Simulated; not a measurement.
# Which band structure is which?

AlN and GaN in one structure type (P6₃mc), both computed with PBE. They differ in one element alone, Al and Ga, which stand in one column of the periodic table. Each panel has its zero at its own valence-band top.

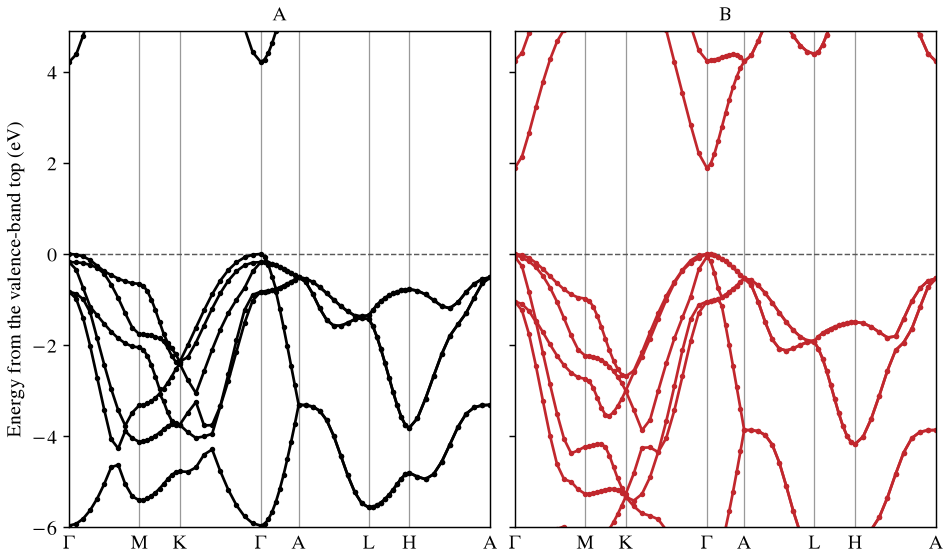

**Which panel shows which compound? The gap falls down the column in these runs.**

A is AlN and B is GaN.

```
compound  a (Å)  gap on the path (eV)    kind  valence top  conduction bottom
     AlN   3.11                  4.21  direct            Γ                  Γ
     GaN   3.19                  1.89  direct            Γ                  Γ
```

Both gaps are direct on this path.

Wall times of the underlying runs (SCF and bands, PBE, 4 atoms, cutoff 420 eV), all on 1 × NVIDIA H100 80GB HBM3 (shared by up to 6 runs) with 3 threads of AMD EPYC 7R13 (Zen 3), shared host:

| formula | k-mesh | wall time |
| --- | --- | --- |
| AlN | 12×12×6 | 5.8 s |
| GaN | 12×12×4 | 6.5 s |
